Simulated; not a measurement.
# Quasiparticle gap of WSe2 (2H monolayer)

How far does one-shot GW move the PBE gap of WSe2 (2H monolayer)?

Main program and level: unnamed code; PBE, then G0W0 on it, plane waves, PAW.

**What was measured.**

- Gap 1.94 eV: quasiparticle gap from STS; scanning tunnelling spectroscopy; 4 K; monolayer (MBE-grown mixed 1T'/1H single layer) on bilayer graphene on 6H-SiC(0001) (“Observation of topologically protected states at crystalline phase boundaries in single-layer WSe2”, 2018, pmc:6109167).

- Gap 2.12 ± 0.06 eV: indirect quasiparticle gap, valence K to conduction Q; scanning tunneling spectroscopy; 77 K; monolayer (CVD-grown single layer on graphite) on HOPG graphite (“Probing critical point energies of transition metal dichalcogenides: surprising indirect gap of single layer SL-WSe2”, 2014, arxiv:1412.8487).

- Gap 1.7 eV: optical gap, neutral exciton X emission from PL; photoluminescence, 532 nm excitation; 180 K; monolayer (exfoliated monolayer, isolated on SiO2 and on 50-layer phosphorene) on SiO2/Si (“Probing interlayer shear thermal deformation in atomically-thin van der Waals layered materials”, 2022, pmc:9271035).

- Gap 1.661 ± 0.005 eV: optical gap, neutral exciton X0 emission from PL; micro-photoluminescence; 300 K; monolayer (uncapped mechanically exfoliated monolayer on SiO2/Si) on SiO2/Si (“Effects of Dielectric Stoichiometry on the Photoluminescence Properties of Encapsulated WSe2 Monolayers”, 2017, arxiv:1703.06186).

- Gap 2.59 ± 0.07 eV: apparent electronic gap from STS spectral edges; authors note it may overestimate the true gap because K valence states are weak in STS; STS dI/dV band-edge fitting; monolayer on HOPG (“Molecular-beam epitaxy of monolayer and bilayer WSe2: A scanning tunneling microscopy/spectroscopy study and deduction of exciton binding energy”, 2015, arxiv:1506.04460).

This is a selection; 29 further reports are not listed.

## (1) Set-up

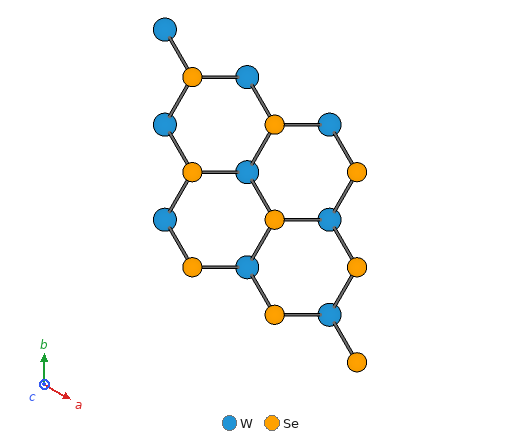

The starting structure, seen from above (tungsten blue, selenium orange). 3×3×1 cells are drawn.

The cell holds 3 atoms: 1 W and 2 Se. Its edges and angles: a = 3.320 Å, b = 3.320 Å, c = 33.900 Å, α = 90.0°, β = 90.0°, γ = 120.0°. Vacuum lies along c.

The start is a generated structure, not a measured one. At the settings of the band run the largest force is still 0.12 eV/Å. Spin-orbit coupling is left out unless a step names it. The default PAW set here is soft_2. Its files were made with PBE. The Coulomb interaction is cut off across the vacuum.

## (2) Relaxation

A relaxation at this level of theory: leftover forces would pass straight into the levels.

This step: DFT, PBE-D3(BJ), plane waves, PAW.

The input, input.yaml:

```yaml
crystal:
  lattice:
    - [3.32, 0.0, 0.0]
    - [-1.66, 2.8752043406, 0.0]
    - [0.0, 0.0, 33.9]
  atoms:
    - { symbol: W, position: [0.3333333333, 0.6666666667, 0.5] }
    - { symbol: Se, position: [0.6666666667, 0.3333333333, 0.5492625369] }
    - { symbol: Se, position: [0.6666666667, 0.3333333333, 0.4507374631] }
  periodic: [true, true, false]
kpoints:
  mp_grid: { grid: [9, 9, 1] }
hamiltonian:
  xc: pbe
  dispersion: d3bj
scf:
  occupations: { method: fermi_dirac, width: 0.02 }
relax:
  f_tol: 0.01
  max_steps: 100
  cell: {}
output:
  write_density: true
  write_potential: true
  elf: true
  volumetric_format: npy
```

On the command line:

```bash
$ dft run input.yaml --threads 3 --pin off --max-ram 92160MiB --backend cuda --events-out ev --progress --plain --runs-dir out --devices 1 --max-vram 13GiB  # rebuilt from the run's record
```

Numbers of over 12 decimals in the logs are rounded to 6 here.

Log:

```text
GPUs: using 1 of 1 available (devices: 1).
Engine: dft, x86_64-unknown-linux-gnu
Pseudopotentials: kind: paw
Pseudopotential: W, paw, valence charge 14, recommended cutoff 420 eV (normal), W.paw
Pseudopotential: Se, paw, valence charge 16, recommended cutoff 420 eV (normal), Se.paw
Functional definition: PBE
  parameter kappa = 0.804
  parameter beta = 0.066725
  exchange = pbe_x(kappa = kappa, mu = beta*pi^2/3)
  correlation = pbe_c(beta = beta)
device memory: the entry about to start is reckoned to put 2.0 GiB on a device that reports 53.4 GiB free (of which the cap on the GPU budget leaves the run 13.0 GiB)
GPU FFT provider: cuFFT
GPU libraries: cuBLAS 13.8.2, cuFFT 12.4.0, cuSOLVER 12.3.4
Crystal: 3 atoms, lattice volume = 323.598 Å³
Basis set: ecut = 420 eV, 6437 PW (Γ), exchange–correlation on 48×48×480 points (8 copies of the dense FFT grid, shifted against one another)
Bands: 28, of which v1, the nominal top of the filled ones, is band 23 counted from 1 (22 counted from 0)
Symmetry: 12 space group operations
Space group: P-6m2 (ITA 187), of the structure as read, at distance tolerance 6.9e-5 Å
k-points: 12 of 81 (time reversal used)
Non-local potential: W, projectors of the file, l = 0: 3, l = 1: 2, l = 2: 2, l = 3: 1
Non-local potential: Se, projectors of the file, l = 0: 2, l = 1: 2, l = 2: 3, l = 3: 1
PAW form: soft (Blöchl's): semilocal exchange-correlation on the pseudo side does not see the compensation charge
PAW one-centre angular grid: W, 590 points (default); XC on 64 Gauss nodes
PAW one-centre angular grid: Se, 590 points (default); XC on 64 Gauss nodes
Initial density: superposition of atomic densities (neutral atoms: chi_scale 0, normalization atom), corrected by the library's trained network
Initial wavefunctions: pseudopotential atomic-orbital guess
GPU buffer pool allocated for 138240 grid points (all kernels)
GPU transforms: local potential and band sums: pruned to the plane-wave sphere, on 24×24×225
Functional: x = pbe(κ = 0.804, μ = 0.219515), c = pbe(β = 0.066725)
SCF iter   1: F=—  HF=-21325.645952 eV  |F-HF|=—  |Δ(HF+E_count)|=         —  Δρ=2.03e-3  dr2=5.53e-3  ethr=1.77e-3  ⟨swp⟩=14.8  Hψ=2256  notcnv=0
preconditioner: auto → Resta (q_TF=auto, 1.971 Å⁻¹)  ε∞=2.0  [insulator: Δε(μ)=1.546 eV  Ē_g=8.730 eV  σ=0.020 eV  W_gap=1.00  n_scr=20 (ndim 8)  ℏωp=8.8 eV  f_vac=0.789  D(μ)=0.00/eV (n_scr^D=0)  ε∞_Penn≈2.0  vacuum switching on, ρ_ref=5.5e-3 e/Å³]
SCF iter   2: F=—  HF=-21325.648328 eV  |F-HF|=—  |Δ(HF+E_count)|=   2.38e-3  Δρ=1.12e-3  dr2=2.41e-3  ethr=1.20e-5  ⟨swp⟩=3.9  Hψ=1003  notcnv=0  defer=12
SCF iter   3: F=—  HF=-21325.650537 eV  |F-HF|=—  |Δ(HF+E_count)|=   2.21e-3  Δρ=7.02e-4  dr2=2.98e-3  ethr=5.23e-6  ⟨swp⟩=3.3  Hψ=670  notcnv=0  defer=12
SCF iter   4: F=—  HF=-21325.650727 eV  |F-HF|=—  |Δ(HF+E_count)|=   1.90e-4  Δρ=1.05e-4  dr2=2.07e-5  ethr=5.23e-6  ⟨swp⟩=2.8  Hψ=495  notcnv=0  defer=12
SCF iter   5: F=—  HF=-21325.650811 eV  |F-HF|=—  |Δ(HF+E_count)|=   8.34e-5  Δρ=3.15e-5  dr2=1.92e-6  ethr=4.50e-8  ⟨swp⟩=3.9  Hψ=744  notcnv=0  defer=12
SCF iter   6: F=—  HF=-21325.650812 eV  |F-HF|=—  |Δ(HF+E_count)|=   1.33e-6  Δρ=7.11e-6  dr2=1.58e-7  ethr=4.17e-9  ⟨swp⟩=3.0  Hψ=633  notcnv=0  defer=12
SCF iter   7: F=-21325.650813 eV  HF=-21325.650812 eV  |F-HF|=1.72e-7  |Δ(HF+E_count)|=   5.61e-7  Δρ=1.83e-6  dr2=1.14e-8  ethr=2.17e-10  ⟨swp⟩=15.9  Hψ=3084  notcnv=0
SCF 1 converged in 7 iterations: F = -21325.650813 eV  dr2 = 1.14e-8
  greatest PAW one-centre occupation: 1.000 electrons in one spin orbital (limit 2), on the Se atom at site 1 (counted from 0), in its partial waves of l = 2
relax step   1: F+E_penalty+E_count = -21325.65081265 eV  Δ(F+E_penalty+E_count) = +0.000e0 eV  max|allowed force component| = 3.384e-2 eV/Å  Δτ_max = 0.0000 Å  P = -1.427 N/m  Ω = 323.598 Å³  fix = [c, alpha, beta]  reactions: c -0.000 N/m  (7 SCF iters, dr2 threshold 1.00e-7 eV, accepted)
[...]
relax step   2: F+E_penalty+E_count = -21325.65671412 eV  Δ(F+E_penalty+E_count) = -5.901e-3 eV  max|allowed force component| = 1.756e-1 eV/Å  Δτ_max = 0.0310 Å  P = +0.364 N/m  Ω = 313.808 Å³  energy of the carried Pulay correction = +3.297e-4 eV  fix = [c, alpha, beta]  reactions: c +0.000 N/m  (7 SCF iters, dr2 threshold 3.00e-7 eV, accepted)
[...]
relax step   3: F+E_penalty+E_count = -21325.65974777 eV  Δ(F+E_penalty+E_count) = -3.034e-3 eV  max|allowed force component| = 1.106e-1 eV/Å  Δτ_max = 0.0215 Å  P = +0.367 N/m  Ω = 316.328 Å³  energy of the carried Pulay correction = +2.439e-4 eV  fix = [c, alpha, beta]  reactions: c +0.000 N/m  (6 SCF iters, dr2 threshold 3.00e-7 eV, accepted)
[...]
relax step   4: F+E_penalty+E_count = -21325.66049542 eV  Δ(F+E_penalty+E_count) = -7.476e-4 eV  max|allowed force component| = 1.003e-3 eV/Å  Δτ_max = 0.0053 Å  P = +0.021 N/m  Ω = 316.810 Å³  energy of the carried Pulay correction = +2.276e-4 eV  fix = [c, alpha, beta]  reactions: c +0.000 N/m  (5 SCF iters, dr2 threshold 3.00e-7 eV, accepted)
[...]
relax step   5: F+E_penalty+E_count = -21325.66026960 eV  Δ(F+E_penalty+E_count) = +2.258e-4 eV  max|allowed force component| = 1.148e-3 eV/Å  Δτ_max = 0.0000 Å  P = +0.022 N/m  Ω = 316.810 Å³  fix = [c, alpha, beta]  reactions: c +0.000 N/m  stress off target by 2.17e-2 N/m on what of the cell is left free  SCF on the basis re-selected at this cell (its energy is not comparable with the rows above)  (6 SCF iters)
basis re-selected at this cell: Δ(F+E_penalty+E_count) = +2.258e-4 eV, ΔP = +0.001 N/m vs the last step (what re-selecting the basis moved, of the pressure what is left beyond the Pulay correction that the steps carried, after the strain that the cell walked since its last selection, with what the two solves' SCF thresholds leave and, on support functions, any second-order correction that the steps lacked; it is no m [...]
SCF converged after 6 iterations
Free energy (F): -21325.660270 eV
Harris-Foulkes:  -21325.660270 eV  (|F-HF|=1.96e-10)
Internal energy: -21325.660270 eV  (E = F + TS)
E sigma→0 (E₀):  -21325.660270 eV
Fermi energy:    -4.223234 eV
--- Per-component energies (eV) ---
  E_band       = -1655.422061
  E_kinetic    = 688.985044
  E_local      = -143855.299007  (includes V_loc(G=0)·N_el)
  E_nonlocal   = -1189.940092
  E_hartree    = 71412.542312
  E_xc         = -476.190130
  E_vxc        = -436.291234  (∫ρ·V_xc dr)
  E_paw        = -12385.554442  (= ΣΔE_a)
  E_vpaw       = 312.040282  (= ΣTr[D̂ρ^β])
  E_aug_tail   = -0.001254  (compensation charges beyond the density's cutoff)
  E_ewald      = 64480.809058
  E_disp       = -1.011757  (pairwise vdW)
  E_smearing   = -0.000000  (= −TS)
  E_closure    = 0.000000  (closes the sum)
  Σ components = -21325.660270   (vs F -21325.660270, Δ=0.00e0)
--- Forces (eV/Å), atoms counted from 1 ---
  atom   1  W      0.00000000    -0.00000000    -0.00000000
  atom   2  Se    -0.00000000     0.00000000     0.00114846
  atom   3  Se     0.00000000     0.00000000    -0.00114846
  max |Σ_I F_I| component: 1.85e-17 eV/Å
--- 2D stress c σ (N/m, compression-positive) ---
        0.021687       0.000000      -0.000000
       -0.000000       0.021687       0.000000
       -0.000000       0.000000       0.000000
  P = ½ c Tr σ = 0.0217 N/m
--- Band table (eV; the first three rows and the last of 12) ---
  k-point 0: bands = [... 19 lower, -7.3209, -6.2226, -6.2226, -5.4849, -2.0637, -2.0637, -1.9123, -1.9123, ... 1 higher]
  k-point 1: bands = [... 19 lower, -7.1738, -6.5252, -6.2381, -5.5378, -2.6022, -2.4150, -2.1412, -1.7616, ... 1 higher]
  k-point 2: bands = [... 19 lower, -7.1348, -6.7149, -6.6413, -5.8982, -3.1518, -2.5535, -2.3842, -1.2086, ... 1 higher]
  k-point 11: bands = [... 19 lower, -8.8007, -8.3898, -7.4617, -5.0568, -3.3822, -2.2818, -1.5303, -0.0547, ... 1 higher]
--- Relaxed structure (4 steps of the walk, 4 accepted, 1 SCFs on fresh bases) ---
  F+E_penalty+E_count = -21325.66026960 eV   max|allowed force component| = 1.148e-3 eV/Å   (the final SCF, on the basis selected at the relaxed cell)
  cell:  # Å, volume = 316.8096 Å³
    - [3.284990, 0.0, 0]
    - [-1.642495, 2.844885, 0]
    - [0, 0, 33.9]
  atoms:
    - { symbol: W, position: [0.333333, 0.666667, 0.5] }
    - { symbol: Se, position: [0.666667, 0.333333, 0.549700] }
    - { symbol: Se, position: [0.666667, 0.333333, 0.450300] }
```

Wall time 12 s (1 × NVIDIA H100 80GB HBM3 (shared by 6 runs) with 3 threads of AMD EPYC 7R13 (Zen 3), shared host); peak memory 1 GiB.

Step by step:

```
step  energy less that of the first step (eV)  largest force component (eV/Å)  volume (Å³)
   1                                   0.0000                          0.0338       323.60
   2                                  -0.0059                          0.1756       313.81
   3                                  -0.0089                          0.1106       316.33
   4                                  -0.0097                          0.0010       316.81
  5*                                  -0.0095                          0.0011       316.81
```

Relaxation steps marked * repeat the geometry before them on a plane-wave basis chosen anew for their cell, so energy and pressure can jump there.

Forces are held to the 12 operations that the run works with; a distortion that breaks them can't arise in this run.

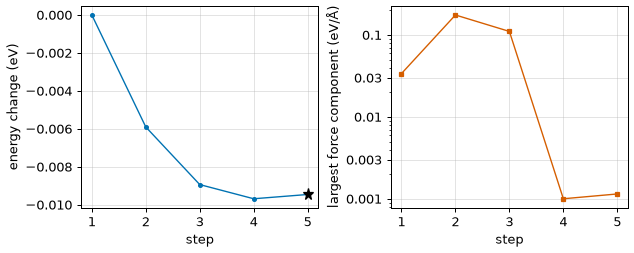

Energy and largest force along the relaxation. Stars mark steps on a basis chosen anew.

```
cell as run  before  after  change
      a (Å)   3.320  3.285  -1.1 %
      b (Å)   3.320  3.285  -1.1 %
```

The atoms that moved most (Å, along periodic axes as changes of fractional coordinates times the final cell, across vacuum about the mean position):

```
atom     dx     dy      dz  length
 Se2  0.000  0.000   0.015   0.015
 Se3  0.000  0.000  -0.015   0.015
```

The relaxed structure:

```cif
data_structure
_symmetry_space_group_name_H-M 'P 1'
_symmetry_Int_Tables_number 1
_cell_length_a 3.2850
_cell_length_b 3.2850
_cell_length_c 33.9000
_cell_angle_alpha 90.000
_cell_angle_beta 90.000
_cell_angle_gamma 120.000
_cell_volume 316.81
loop_
_atom_site_label
_atom_site_type_symbol
_atom_site_fract_x
_atom_site_fract_y
_atom_site_fract_z
_atom_site_occupancy
W1 W 0.33333 0.66667 0.50000 1
Se2 Se 0.66667 0.33333 0.54970 1
Se3 Se 0.66667 0.33333 0.45030 1
```

## (3) Bands along the symmetry lines

The cheap functional maps the bands first; the places of the edges decide which points the dearer methods must see.

This step: DFT, PBE, plane waves, PAW.

The cell differs from the one that the last finished run ended in (c 33.900 → 29.900 Å).

The input, input.yaml:

```yaml
crystal:
  lattice:
    - [3.2849898765, 0.0, 0.0]
    - [-1.6424949383, 2.8448846842, 0.0]
    - [0.0, 0.0, 29.9]
  atoms:
    - { symbol: W, position: [0.3333333333, 0.6666666667, 0.5] }
    - { symbol: Se, position: [0.6666666667, 0.3333333333, 0.5563492706] }
    - { symbol: Se, position: [0.6666666667, 0.3333333333, 0.4436507294] }
  periodic: [true, true, false]
kpoints:
  mp_grid: { grid: [6, 6, 1] }
  band_path:
    path:
      - [0, 0, 0]
      - [0.5, 0, 0]
      - [0.3333333333333, 0.3333333333333, 0]
      - [0, 0, 0]
    npoints: 10
hamiltonian:
  xc: pbe
scf:
  occupations: { method: fermi_dirac, width: 0.02 }
  n_extra_bands: 5
output:
  eigenvalues: true
  forces: true
  stress: true
  write_density: true
  write_potential: true
  elf: true
  volumetric_format: npy
```

Log:

```text
[...]
GPUs: using 1 of 1 available (devices: 1).
[...]
GPU FFT provider: cuFFT
GPU libraries: cuBLAS 13.8.2, cuFFT 12.4.0, cuSOLVER 12.3.4
Crystal: 3 atoms, lattice volume = 279.428 Å³
Basis set: ecut = 420 eV, 5547 PW (Γ), exchange–correlation on 48×48×400 points (8 copies of the dense FFT grid, shifted against one another)
Bands: 28, of which v1, the nominal top of the filled ones, is band 23 counted from 1 (22 counted from 0)
Symmetry: 12 space group operations
[...]
k-points: 7 of 36 (time reversal used)
[...]
GPU buffer pool allocated for 115200 grid points (all kernels)
[...]
SCF iter   1: F=—  HF=-21324.640001 eV  |F-HF|=—  |Δ(HF+E_count)|=         —  Δρ=2.20e-3  dr2=5.12e-3  ethr=1.77e-3  ⟨swp⟩=14.6  Hψ=1339  notcnv=0
[...]
SCF iter   7: F=-21324.646084 eV  HF=-21324.646083 eV  |F-HF|=1.15e-7  |Δ(HF+E_count)|=   4.06e-8  Δρ=1.89e-6  dr2=1.18e-8  ethr=2.17e-10  ⟨swp⟩=25.7  Hψ=2097  notcnv=0
SCF 1 converged in 7 iterations: F = -21324.646084 eV  dr2 = 1.18e-8
[...]
NSCF: frozen V_eff on 31 k-points, pencils in batches of 32, up to order 124
WARN: The input density's exchange-correlation potential varies sharply where the density is thin. Do not read a vacuum level from v_tot or v_xc, or from such a field of the output density. On a cell that repeats whose density bears no net charge and no dipole along the vacuum's axis use v_es (v_loc + v_h of the components); under efield.dipole_correction with no amplitude use v_es + v_field, which holds any external [...]
SCF converged after 7 iterations
Free energy (F): -21324.646084 eV
[...]
Internal energy: -21324.646084 eV  (E = F + TS)
E sigma→0 (E₀):  -21324.646084 eV
Fermi energy:    -4.240417 eV
[...]
--- Forces (eV/Å), atoms counted from 1 ---
  atom   1  W      0.00000000    -0.00000000     0.00000000
  atom   2  Se    -0.00000000     0.00000000     0.11559628
  atom   3  Se    -0.00000000     0.00000000    -0.11559628
  max |Σ_I F_I| component: 2.78e-17 eV/Å
--- 2D stress c σ (N/m, compression-positive) ---
        1.826089      -0.000000       0.000000
       -0.000000       1.826089       0.000000
        0.000000       0.000000       0.000000
  P = ½ c Tr σ = 1.8261 N/m
--- Band table (eV; the first three rows and the last of 7) ---
  k-point 0: bands = [... 19 lower, -7.3198, -6.2213, -6.2213, -5.4838, -2.0622, -2.0622, -1.9105, -1.9105, ... 1 higher]
  k-point 1: bands = [... 19 lower, -6.9656, -6.8191, -6.3926, -5.6639, -2.9765, -2.5018, -2.3523, -1.4806, ... 1 higher]
  k-point 2: bands = [... 19 lower, -7.6751, -7.0680, -6.3146, -6.2185, -2.9280, -2.7280, -1.8169, -0.8188, ... 1 higher]
  k-point 6: bands = [... 19 lower, -8.7992, -8.3888, -7.4604, -5.0542, -3.3807, -2.2803, -1.5277, -0.0532, ... 1 higher]
```

The job ended after 8.4 s (1 × NVIDIA H100 80GB HBM3 (shared by 6 runs) with 3 threads; peak memory 1 GiB; 9.6 s of CPU time).

This step gave:

| Item | Value |
| --- | --- |
| filled bands | 23 |
| gap | 1.652 eV |
| valence top at | K |
| conduction bottom at | k = (0.167, 0.167, 0.000) |
| least direct gap | 1.673 eV |
| cell height | 29.9 Å |
| thickness between outer atoms | 3.370 Å |
| ionisation potential (top face) | 5.054 eV |
| electron affinity (top face) | 3.402 eV |

The gap is indirect, with the least direct gap 0.02 eV higher.

Electronic bands along the path, in eV, zero at the top of the highest nominally filled band:

```
point  band 20  band 21  band 22  band 23  band 24  band 25  band 26  band 27
    Γ    -2.27    -1.17    -1.17    -0.43     2.99     2.99     3.14     3.14
    M    -2.96    -2.21    -1.02    -0.87     2.48     2.80     3.72     4.41
    K    -3.75    -3.33    -2.41     0.00     1.67     2.77     3.53     5.00
    Γ    -2.27    -1.17    -1.17    -0.43     2.99     2.99     3.14     3.14
```

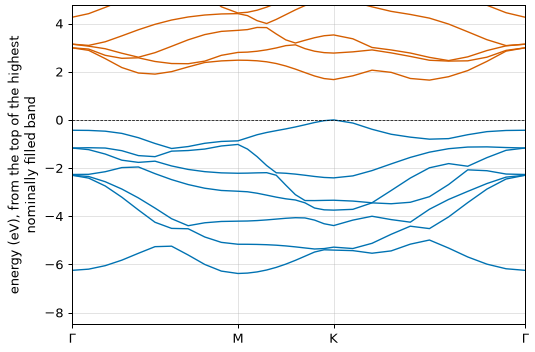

Electronic bands along the path; lines of filled and empty bands in two colours.

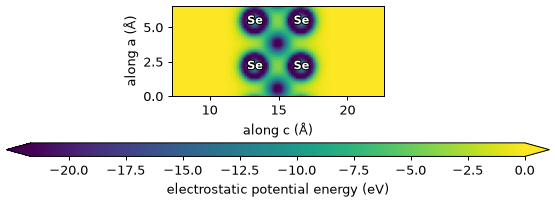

Electrostatic potential energy in the ca plane at fractional y = 0.333, with atoms of Se within 0.2 Å of it. With pseudopotentials it is smooth inside the atoms' cores, unlike the true potential. The far vacuum is left out of the map.

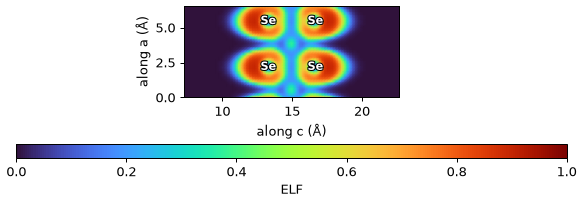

ELF in the ca plane at fractional y = 0.333, with atoms of Se within 0.2 Å of it. It is the smooth field of the valence electrons, not physical close to the nuclei. The far vacuum is left out of the map.

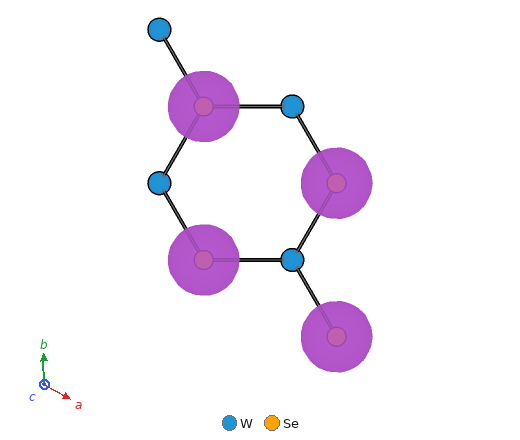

Surface of ELF = 0.82. 2×2×1 cells are drawn.

(Continued in part 2 of 2.)

[Paths, hosts, dates, memory and timing lines, banners, echoed tables and standing remarks are left out of the program output.]

[Logs are printed without paths, hosts, clocks, repeated set-up lines and the standing remarks that a program may print on its own settings, such as how far it seeks lower states.]

[Runs of the session that timed out or met a known fault of the program may be left out.]

[Cells called generated may have been cut or substituted from an entry of the Crystallography Open Database or the Materials Project.]

[Hosts, paths, dates, database ids (printed as entryN), source tags and the programs' standing remarks are cut or masked in the printed files.]
